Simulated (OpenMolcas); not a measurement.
## Run report: Mn³⁺, multiconfigurational calculation

- system: Mn³⁺, among 4 point charges of −0.5 e at 1.86 Å, tetrahedron (Td), whose field is part of the energies.
- method: state-averaged SS-CASPT2, IPEA shift 0.25, imaginary shift 0.1 hartree, closed shells 3s 3p correlated, active space 4 electrons in the shell 3d, basis ANO-RCC-VDZP, DKH2 scalar Hamiltonian, spin-orbit coupling by RASSI with atomic mean-field integrals (OpenMolcas)

**The input**
```
&GATEWAY
Coord
1

Mn 0.0 0.0 0.0
Basis=ANO-RCC-VDZP
Group=NoSym
NoMove
AngMom=0.0 0.0 0.0
AMFI
XField
4 Angstrom 0
1.073872 1.073872 1.073872 -0.500000
1.073872 -1.073872 -1.073872 -0.500000
-1.073872 1.073872 -1.073872 -0.500000
-1.073872 -1.073872 1.073872 -0.500000
&SEWARD
&RASSCF
FileOrb=start.orb
Symmetry=1
Spin=5
nActEl=4 0 0
Inactive=9
Ras2=5
CIRoot=5 5 1
SDav=5
CIMx=300
Iter=120 100
PrWF=0.3
OrbListing=Nothing
MaxOrb=0
>>> COPY $Project.JobIph JOB001
&RASSCF
FileOrb=start.orb
Symmetry=1
Spin=3
nActEl=4 0 0
Inactive=9
Ras2=5
CIRoot=45 45 1
SDav=45
CIMx=300
Iter=120 100
PrWF=0.3
OrbListing=Nothing
MaxOrb=0
>>> COPY $Project.JobIph JOB002
&RASSCF
FileOrb=start.orb
Symmetry=1
Spin=1
nActEl=4 0 0
Inactive=9
Ras2=5
CIRoot=50 50 1
SDav=50
CIMx=300
Iter=120 100
PrWF=0.3
OrbListing=Nothing
MaxOrb=0
>>> COPY $Project.JobIph JOB003
&RASSI
NrOfJobIphs=3 5 45 50
1 2 3 4 5
1 2 3 4 5 6 7 8 9 10 11 12 13 14 15 16 17 18 19 20 21 22 23 24 25 26 27
28 29 30 31 32 33 34 35 36 37 38 39 40 41 42 43 44 45
1 2 3 4 5 6 7 8 9 10 11 12 13 14 15 16 17 18 19 20 21 22 23 24 25 26 27
28 29 30 31 32 33 34 35 36 37 38 39 40 41 42 43 44 45 46 47 48 49 50
IphNames
JOB001
JOB002
JOB003
EJob
SpinOrbit
DIPRint=1.0
SOCoupling=1000.0
Subsets=2
Property=9
'ANGMOM' 1 'ANGMOM' 2 'ANGMOM' 3 'MLTPL  1' 1 'MLTPL  1' 2 'MLTPL  1' 3
'AMFI' 1 'AMFI' 2 'AMFI' 3
SOProperty=3
'ANGMOM' 1 'ANGMOM' 2 'ANGMOM' 3
>>> COPY JOB001 $Project.JobIph
&CASPT2
Multistate=5 1 2 3 4 5
NoMult
Frozen=5
IPEA=0.25
Imaginary=0.1
MaxIter=60
WThr=0.0 0.3 0.05
PrWF=0.5
NoMix
>>> COPY JOB002 $Project.JobIph
&CASPT2
Multistate=45 1 2 3 4 5 6 7 8 9 10 11 12 13 14 15 16 17 18 19 20 21 22
23 24 25 26 27 28 29 30 31 32 33 34 35 36 37 38 39 40 41 42 43 44 45
NoMult
Frozen=5
IPEA=0.25
Imaginary=0.1
MaxIter=60
WThr=0.0 0.3 0.05
PrWF=0.5
NoMix
>>> COPY JOB003 $Project.JobIph
&CASPT2
Multistate=50 1 2 3 4 5 6 7 8 9 10 11 12 13 14 15 16 17 18 19 20 21 22
23 24 25 26 27 28 29 30 31 32 33 34 35 36 37 38 39 40 41 42 43 44 45 46
47 48 49 50
NoMult
Frozen=5
IPEA=0.25
Imaginary=0.1
MaxIter=60
WThr=0.0 0.3 0.05
PrWF=0.5
NoMix
```

The file start.orb holds starting orbitals from an earlier step. A driver script formed the levels outside the program, from RASSI's spin-orbit matrix and the CASPT2 energies (for multi-state variants, the effective Hamiltonian), averaged over the components of each term or state. The log and the time are those of the CASPT2 step.

Command:
```bash
OMP_NUM_THREADS=1 MOLCAS_MEM=1689 MOLCAS_PROJECT=a pymolcas a.inp > a.log  # once for each step of the input, in one work folder
```

**The program's output (extracts)**
```
--- CASPT2 ---
Orbital specifications:
      -----------------------

      Symmetry species                           1
                                                 a
      Frozen orbitals                            5
      Inactive orbitals                          4
      Active orbitals                            5
      Secondary orbitals                        20
      Deleted orbitals                           0
      Number of basis functions                 34
Type of calculation                        SS-CASPT2
      Fock operator                              state-specific
      IPEA shift                                 0.25
      Real shift                                 0.00
      Imaginary shift                            0.10
      The input orbitals will be transformed to quasi-canonical
Reference energy:       -1157.1115708493
      E2 (Non-variational):      -0.2592139087
      Shift correction:          -0.0000714525
      E2 (Variational):          -0.2592853613
      Total energy:           -1157.3708562106
      Residual norm:              0.0000001594
      Reference weight:           0.96141
      Contributions to the CASPT2 correlation energy
      Active & Virtual Only:         -0.0318014599
      One Inactive Excited:          -0.1265906116
      Two Inactive Excited:          -0.1008218372
Reference energy:       -1157.1115708493
      E2 (Non-variational):      -0.2587172050
      Shift correction:          -0.0000704166
      E2 (Variational):          -0.2587876217
      Total energy:           -1157.3703584710
      Residual norm:              0.0000009668
      Reference weight:           0.96163
      Contributions to the CASPT2 correlation energy
      Active & Virtual Only:         -0.0314750123
      One Inactive Excited:          -0.1264489037
      Two Inactive Excited:          -0.1007932890
::    CASPT2 Root  1     Total energy:  -1157.37085621
::    CASPT2 Root  2     Total energy:  -1157.37035847
::    CASPT2 Root  3     Total energy:  -1157.37089307
::    CASPT2 Root  4     Total energy:  -1157.36758117
::    CASPT2 Root  5     Total energy:  -1157.36751371
--- CASPT2 ---
Orbital specifications:
      -----------------------

      Symmetry species                           1
                                                 a
      Frozen orbitals                            5
      Inactive orbitals                          4
      Active orbitals                            5
      Secondary orbitals                        20
      Deleted orbitals                           0
      Number of basis functions                 34
Type of calculation                        SS-CASPT2
      Fock operator                              state-specific
      IPEA shift                                 0.25
      Real shift                                 0.00
      Imaginary shift                            0.10
      The input orbitals will be transformed to quasi-canonical
Reference energy:       -1157.0057002292
      E2 (Non-variational):      -0.2628855967
      Shift correction:          -0.0000801426
      E2 (Variational):          -0.2629657393
      Total energy:           -1157.2686659684
      Residual norm:              0.0000006712
      Reference weight:           0.95996
      Contributions to the CASPT2 correlation energy
      Active & Virtual Only:         -0.0314679192
      One Inactive Excited:          -0.1352984463
      Two Inactive Excited:          -0.0961192311
Reference energy:       -1157.0057002292
      E2 (Non-variational):      -0.2629045454
      Shift correction:          -0.0000802624
      E2 (Variational):          -0.2629848078
      Total energy:           -1157.2686850370
      Residual norm:              0.0000006728
      Reference weight:           0.95995
      Contributions to the CASPT2 correlation energy
      Active & Virtual Only:         -0.0314822011
      One Inactive Excited:          -0.1353108613
      Two Inactive Excited:          -0.0961114830
::    CASPT2 Root  1     Total energy:  -1157.26866597
::    CASPT2 Root  2     Total energy:  -1157.26868504
::    CASPT2 Root  3     Total energy:  -1157.26862210
::    CASPT2 Root  4     Total energy:  -1157.26785895
::    CASPT2 Root  5     Total energy:  -1157.26785387
::    CASPT2 Root  6     Total energy:  -1157.26810239
::    CASPT2 Root  7     Total energy:  -1157.26646157
::    CASPT2 Root  8     Total energy:  -1157.26620159
::    CASPT2 Root  9     Total energy:  -1157.26699050
::    CASPT2 Root 10     Total energy:  -1157.26696360
::    CASPT2 Root 11     Total energy:  -1157.26696090
::    CASPT2 Root 12     Total energy:  -1157.26836000
::    CASPT2 Root 13     Total energy:  -1157.26835745
::    CASPT2 Root 14     Total energy:  -1157.26836540
::    CASPT2 Root 15     Total energy:  -1157.26096214
::    CASPT2 Root 16     Total energy:  -1157.26098640
::    CASPT2 Root 17     Total energy:  -1157.26200267
::    CASPT2 Root 18     Total energy:  -1157.26109311
::    CASPT2 Root 19     Total energy:  -1157.26105138
::    CASPT2 Root 20     Total energy:  -1157.26109054
::    CASPT2 Root 21     Total energy:  -1157.26003031
::    CASPT2 Root 22     Total energy:  -1157.24954235
::    CASPT2 Root 23     Total energy:  -1157.24953111
::    CASPT2 Root 24     Total energy:  -1157.24945001
::    CASPT2 Root 25     Total energy:  -1157.24725308
::    CASPT2 Root 26     Total energy:  -1157.24710133
::    CASPT2 Root 27     Total energy:  -1157.24642549
::    CASPT2 Root 28     Total energy:  -1157.24634553
::    CASPT2 Root 29     Total energy:  -1157.24652256
::    CASPT2 Root 30     Total energy:  -1157.24584322
--- CASPT2 ---
Orbital specifications:
      -----------------------

      Symmetry species                           1
                                                 a
      Frozen orbitals                            5
      Inactive orbitals                          4
      Active orbitals                            5
      Secondary orbitals                        20
      Deleted orbitals                           0
      Number of basis functions                 34
Type of calculation                        SS-CASPT2
      Fock operator                              state-specific
      IPEA shift                                 0.25
      Real shift                                 0.00
      Imaginary shift                            0.10
      The input orbitals will be transformed to quasi-canonical
Reference energy:       -1156.9541528410
      E2 (Non-variational):      -0.2620695008
      Shift correction:          -0.0000751367
      E2 (Variational):          -0.2621446375
      Total energy:           -1157.2162974785
      Residual norm:              0.0000002732
      Reference weight:           0.96088
      Contributions to the CASPT2 correlation energy
      Active & Virtual Only:         -0.0301288662
      One Inactive Excited:          -0.1383053548
      Two Inactive Excited:          -0.0936352798
Reference energy:       -1156.9531839591
      E2 (Non-variational):      -0.2640745457
      Shift correction:          -0.0000785443
      E2 (Variational):          -0.2641530901
      Total energy:           -1157.2173370492
      Residual norm:              0.0000003833
      Reference weight:           0.96001
      Contributions to the CASPT2 correlation energy
      Active & Virtual Only:         -0.0304937188
      One Inactive Excited:          -0.1402413614
      Two Inactive Excited:          -0.0933394655
::    CASPT2 Root  1     Total energy:  -1157.21629748
::    CASPT2 Root  2     Total energy:  -1157.21733705
::    CASPT2 Root  3     Total energy:  -1157.21634403
::    CASPT2 Root  4     Total energy:  -1157.21734200
::    CASPT2 Root  5     Total energy:  -1157.21676622
::    CASPT2 Root  6     Total energy:  -1157.21677081
::    CASPT2 Root  7     Total energy:  -1157.21672651
::    CASPT2 Root  8     Total energy:  -1157.21589445
::    CASPT2 Root  9     Total energy:  -1157.21401606
::    CASPT2 Root 10     Total energy:  -1157.21411862
::    CASPT2 Root 11     Total energy:  -1157.21399897
::    CASPT2 Root 12     Total energy:  -1157.21489603
::    CASPT2 Root 13     Total energy:  -1157.21468434
::    CASPT2 Root 14     Total energy:  -1157.22338484
::    CASPT2 Root 15     Total energy:  -1157.22258269
::    CASPT2 Root 16     Total energy:  -1157.22318834
::    CASPT2 Root 17     Total energy:  -1157.22317263
::    CASPT2 Root 18     Total energy:  -1157.22174869
::    CASPT2 Root 19     Total energy:  -1157.22208383
::    CASPT2 Root 20     Total energy:  -1157.21800886
::    CASPT2 Root 21     Total energy:  -1157.21798384
::    CASPT2 Root 22     Total energy:  -1157.21797404
::    CASPT2 Root 23     Total energy:  -1157.21139007
::    CASPT2 Root 24     Total energy:  -1157.18074281
::    CASPT2 Root 25     Total energy:  -1157.18072015
::    CASPT2 Root 26     Total energy:  -1157.18073853
::    CASPT2 Root 27     Total energy:  -1157.17662852
::    CASPT2 Root 28     Total energy:  -1157.17698494
::    CASPT2 Root 29     Total energy:  -1157.15422182
::    CASPT2 Root 30     Total energy:  -1157.15277668
```

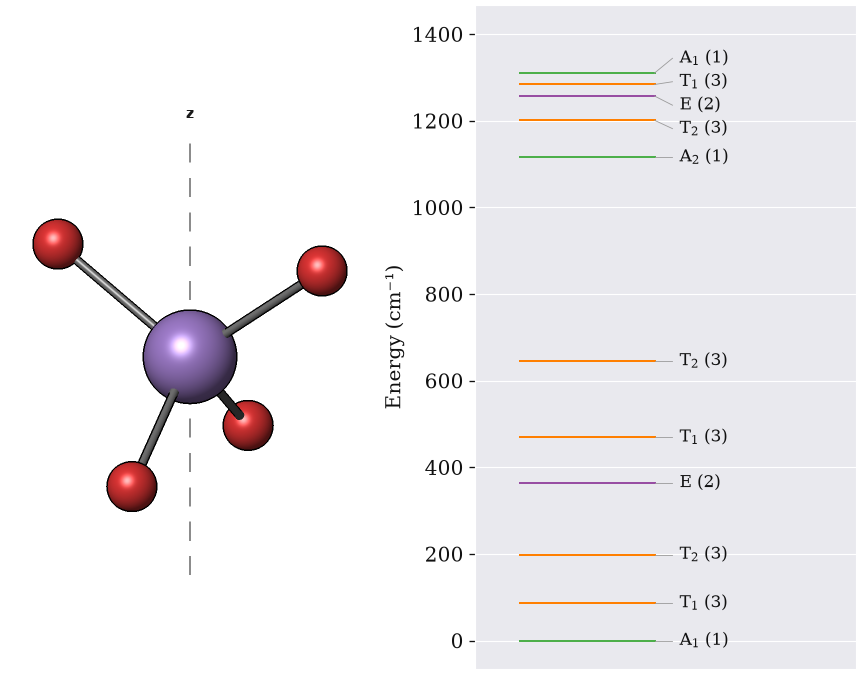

Fig. 1: Mn³⁺ (3d⁴) among 4 point charges of −0.5 e at 1.86 Å, arranged as: tetrahedron (Td), with its levels. Labels give the representation in O, Td, D4 or D3 as the site allows (double group for half-integer spin) where it could be assigned and, in brackets, the degeneracy; spin-free states, where drawn, share the zero of the spin-orbit levels. The ground level is A₁, non-degenerate, 100 % from states of spin multiplicity 5. The next level lies at 87 cm⁻¹ (T₁).

**Results in brief**

```
                                 quantity                                                     value
                                  outcome  converged; degenerate states are split by up to 228 cm⁻¹
      energy of the lowest spin-free term                                       −1157.37070 hartree
    energy of the lowest spin-orbit level                                       −1157.37269 hartree
                CASPT2 correlation energy                                           −0.2591 hartree
largest spread among components of a term                                                228.4 cm⁻¹
                  lowest reference weight                                                     0.947
                                 hardware                                 1 CPU thread, shared host
                                wall time                                                     6.4 s
```

**Notes**

The components of ³T1, which symmetry makes degenerate, are split by 228 cm⁻¹ in CASPT2, and those of 12 more by over 50 cm⁻¹. This is an artefact; the levels of such states rest on averages and are uncertain by about as much. To bear in mind: point charges lack covalency, field too small at true ligand charges.

Timing: the OpenMolcas run behind this took 6.4 s on one thread (processor not recorded).
